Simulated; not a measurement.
# Phonon dispersion of ZnO

Zincite (ZnO) in the hexagonal space group P6₃mc, with a = 3.187 Å and c = 5.153 Å. Frequencies computed with LDA by density-functional perturbation theory on 3 × 3 × 2 wavevectors (a plane-wave cutoff of 420 eV and 9 × 9 × 6 k-points), at the computed lattice constants. The density of states beside it is slightly smoothed.

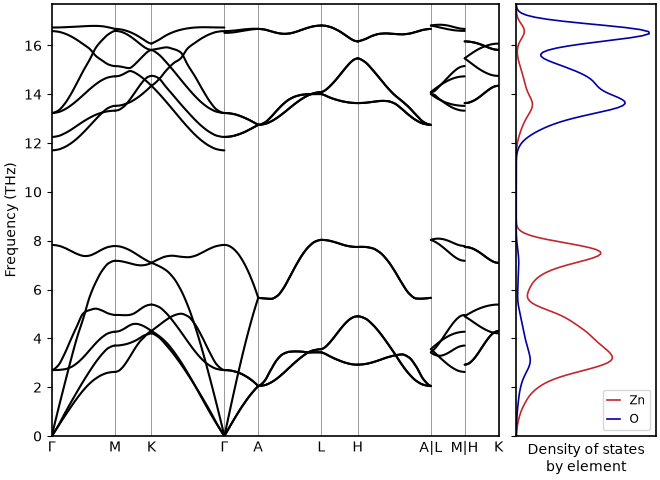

With four atoms in the primitive cell there are 12 branches, three of them acoustic. Between 8.09 and 11.70 THz there are no modes; this gap parts the lower 6 branches from the upper 6. Under the gap Zn carries about 90 % of the kinetic energy, over it O carries about 90 %.

The run (DFPT phonons, LDA, ZnO, 4 atoms, k-mesh 9×9×6, cutoff 420 eV, q-mesh 3×3×2) took 4 min on 4 threads of Arm Neoverse V2, shared host.
